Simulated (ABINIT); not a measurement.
# How slowly RPA converges: BaO (Fm-3m), part 2 of 2

Aim: the RPA correlation energy of BaO (Fm-3m) as bands and response cutoff rise.

ABINIT 10.8.3.22 (patched build); LDA and many-body steps on it, plane waves.

So far. Step 2 (Empty states on the mesh, 4×4×4 mesh, 199 bands): On this mesh the gap is 1.801 eV. Step 3 (RPA energy: 4×4×4 mesh, 36 bands, screening to 54.4 eV): Local fields lower ε∞ by 9 %. On a Γ-centred mesh this coarse the value itself is usually too large, while a short band sum pulls it down.

The database entry behind the starting cell differs from later determinations by our own check (about 0.7 % short), so it need not match the best structure at ambient conditions.

### Step 5. RPA energy: 4×4×4 mesh, 120 bands, screening to 136.1 eV

Level of this step: RPA screening on LDA, plane waves, norm-conserving pseudopotentials (ABINIT).

The input, run.abi:

```
acell 3*1.0 Angstrom
rprim 
  -0.000000000000 2.750000000000 2.750000000000
  2.750000000000 -0.000000000000 2.750000000000
  2.750000000000 2.750000000000 -0.000000000000
ntypat 2
znucl 56 8
natom 2
typat 1 2
xred 
  0.000000000000 0.000000000000 0.000000000000
  0.500000000000 0.500000000000 0.500000000000
pp_dirpath "pseudos"
pseudos "Ba.upf, O.upf"
ecut 36
ngkpt 4 4 4
nshiftk 1
shiftk 0 0 0
kptopt 1
chksymbreak 0
istwfk *1
occopt 1
irdwfk 1
optdriver 3
nband 120
ecuteps 5
inclvkb 2
awtr 1
symchi 1
gwcalctyp 1
nfreqre 0
nfreqim 8
gwrpacorr 1
indata_prefix "in"
outdata_prefix "out"
tmpdata_prefix "tmp"
```

Command:

```sh
$ abinit run.abi > log
```

Numbers of over 12 decimals in the logs are rounded to 6 here.

What it wrote:

```text
.Version 10.8.3.22 of ABINIT. v10.8.2 released Aug 2026.

 Symmetries : space group Fm -3 m (#225); Bravais cF (face-center cubic)
[... echo of the input left out ...]
== DATASET  1 ==================================================================
-   mpi_nproc: 1, omp_nthreads: -1 (-1 if OMP is not activated)

--- !DatasetInfo
iteration_state: {dtset: 1, }
dimensions: {natom: 2, nkpt: 8, mband: 120, nsppol: 1, nspinor: 1, nspden: 1, mpw: 2914, }
cutoff_energies: {ecut:  36.0, pawecutdg:  -1.0, }
[...]
[... chi0 elements left out ...]
  [... further frequencies ...]

 For q-point:  0.000010 0.000020 0.000030
  dielectric constant =   4.3449
  dielectric constant without local fields =   4.8324

  Average fulfillment of the sum rule on Im[epsilon] for q-point    1 :     85.47  [%]
[... wings left out ...]
  q-point number  2        q = ( 0.250000, 0.000000, 0.000000) [r.l.u.]
--------------------------------------------------------------------------------
[... chi0 elements left out ...]
  [... further frequencies ...]

  Average fulfillment of the sum rule on Im[epsilon] for q-point    2 :     95.14  [%]

 [... 6 further q-points ...]
```

The job ended after 60 s (1 MPI rank of Intel Xeon Platinum 8488C (Sapphire Rapids), shared host; peak memory 0.41 GiB).

Numbers from this step:

- ε∞ with local fields, on this mesh, along the program's q direction: 4.345
- the same without local fields: 4.832
- plasma frequency: 23.03 eV
- plane waves in the screening matrix: 169
- RPA correlation energy: -18.81 eV

### Step 6. RPA energy: 4×4×4 mesh, 181 bands, screening to 179.6 eV

run.abi: that of step 5 with these lines changed.

```diff
@@ -24,4 +24,4 @@
 optdriver 3
-nband 120
-ecuteps 5
+nband 181
+ecuteps 6.6
 inclvkb 2
```

Command:

```sh
$ abinit run.abi > log
```

What it wrote:

```text
.Version 10.8.3.22 of ABINIT. v10.8.2 released Aug 2026.

 Symmetries : space group Fm -3 m (#225); Bravais cF (face-center cubic)
[... echo of the input left out ...]
== DATASET  1 ==================================================================
-   mpi_nproc: 1, omp_nthreads: -1 (-1 if OMP is not activated)

--- !DatasetInfo
iteration_state: {dtset: 1, }
dimensions: {natom: 2, nkpt: 8, mband: 181, nsppol: 1, nspinor: 1, nspden: 1, mpw: 2914, }
cutoff_energies: {ecut:  36.0, pawecutdg:  -1.0, }
[...]
[... chi0 elements left out ...]
  [... further frequencies ...]

 For q-point:  0.000010 0.000020 0.000030
  dielectric constant =   4.3407
  dielectric constant without local fields =   4.8333

  Average fulfillment of the sum rule on Im[epsilon] for q-point    1 :     91.67  [%]
[... wings left out ...]
  q-point number  2        q = ( 0.250000, 0.000000, 0.000000) [r.l.u.]
--------------------------------------------------------------------------------
[... chi0 elements left out ...]
  [... further frequencies ...]

  Average fulfillment of the sum rule on Im[epsilon] for q-point    2 :     98.91  [%]

 [... 6 further q-points ...]
```

It took 2.8 min on 1 MPI rank; peak memory 0.75 GiB.

Numbers from this step:

* ε∞ with local fields, on this mesh, along the program's q direction: 4.341
* the same without local fields: 4.833
* plasma frequency: 23.03 eV
* plane waves in the screening matrix: 259
* RPA correlation energy: -20.85 eV

### Step 7. RPA energy: 4×4×4 mesh, 69 bands, screening to 136.1 eV, 2 frequencies

run.abi: that of step 6 with these lines changed.

```diff
@@ -24,4 +24,4 @@
 optdriver 3
-nband 181
-ecuteps 6.6
+nband 69
+ecuteps 5
 inclvkb 2
@@ -31,3 +31,3 @@
 nfreqre 0
-nfreqim 8
+nfreqim 2
 gwrpacorr 1
```

Command:

```sh
$ abinit run.abi > log
```

What it wrote:

```text
.Version 10.8.3.22 of ABINIT. v10.8.2 released Aug 2026.

 Symmetries : space group Fm -3 m (#225); Bravais cF (face-center cubic)
[... echo of the input left out ...]
== DATASET  1 ==================================================================
-   mpi_nproc: 1, omp_nthreads: -1 (-1 if OMP is not activated)

--- !DatasetInfo
iteration_state: {dtset: 1, }
dimensions: {natom: 2, nkpt: 8, mband: 69, nsppol: 1, nspinor: 1, nspden: 1, mpw: 2914, }
cutoff_energies: {ecut:  36.0, pawecutdg:  -1.0, }
[...]
[... chi0 elements left out ...]
  [... further frequencies ...]

 For q-point:  0.000010 0.000020 0.000030
  dielectric constant =   4.3421
  dielectric constant without local fields =   4.8287

  Average fulfillment of the sum rule on Im[epsilon] for q-point    1 :     72.33  [%]
[... wings left out ...]
  q-point number  2        q = ( 0.250000, 0.000000, 0.000000) [r.l.u.]
--------------------------------------------------------------------------------
[... chi0 elements left out ...]
  [... further frequencies ...]

  Average fulfillment of the sum rule on Im[epsilon] for q-point    2 :     87.46  [%]

 [... 6 further q-points ...]
```

Wall time 22 s (1 MPI rank); peak memory 0.27 GiB.

Numbers from this step:

| Property | Result |
| --- | --- |
| ε∞ with local fields, on this mesh, along the program's q direction | 4.342 |
| the same without local fields | 4.829 |
| plasma frequency | 23.03 eV |
| plane waves in the screening matrix | 169 |
| RPA correlation energy | -16.10 eV |

### Step 8. The rungs together

Times are wall times on 1 MPI rank of Intel Xeon Platinum 8488C (Sapphire Rapids), shared host, good to a factor of about two.

| bands | cutoff (eV) | plane waves | frequencies | E_c (eV/atom) | time |
| --- | --- | --- | --- | --- | --- |
| 36 | 54.4 | 27 | 8 | -4.392 | 6.7 s |
| 69 | 89.8 | 65 | 8 | -7.107 | 16 s |
| 120 | 136.1 | 169 | 8 | -9.403 | 60 s |
| 181 | 179.6 | 259 | 8 | -10.424 | 2.8 min |
| 69 | 136.1 | 169 | 2 | -8.051 | 22 s |

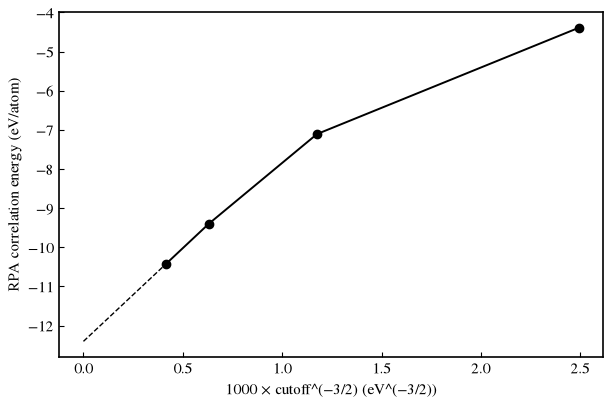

Correlation energy against the cutoff to the power −3/2; dashed, the line to the limit.

### Step 9. Summary of results

* 4×4×4 mesh, 36 bands, screening to 54.4 eV: -4.392 eV/atom
* 4×4×4 mesh, 69 bands, screening to 89.8 eV: -7.107 eV/atom
* 4×4×4 mesh, 120 bands, screening to 136.1 eV: -9.403 eV/atom
* 4×4×4 mesh, 181 bands, screening to 179.6 eV: -10.424 eV/atom
* limit by the two highest rungs: -12.40 eV/atom

**Reading.** Rows off the diagonal of bands and cutoff are checks and stay out of the ladder. The energy is still falling: −1.021 eV/atom over the last rung. A line in cutoff^(−3/2) puts the limit near -12.40 eV/atom, 19 % beyond the top rung; the pair below gives -12.06, so the estimate is rough. The value holds the valence electrons of these pseudopotentials alone, on one mesh; differences between structures converge far faster than the total.

[Paths, hosts, dates, memory and timing lines, banners, echoed tables and standing remarks are left out of the program output.]

[Logs are printed without paths, hosts, clocks, repeated set-up lines and the standing remarks that a program may print on its own settings, such as how far it seeks lower states.]

[Runs of the session that timed out or met a known fault of the program may be left out.]

[Hosts, paths, dates, database ids (printed as entryN), source tags and the programs' standing remarks are cut or masked in the printed files.]

[G0W0 gaps are taken among the corrected bands and points alone; a level outside them can change the order at an edge.]

[Where the unnamed code stands beside ABINIT at settings called matched, ABINIT's density can come from a denser mesh and the files from another edition; pairs whose starting gaps differed by over 0.03 eV were left out, so agreement reads better than it is.]
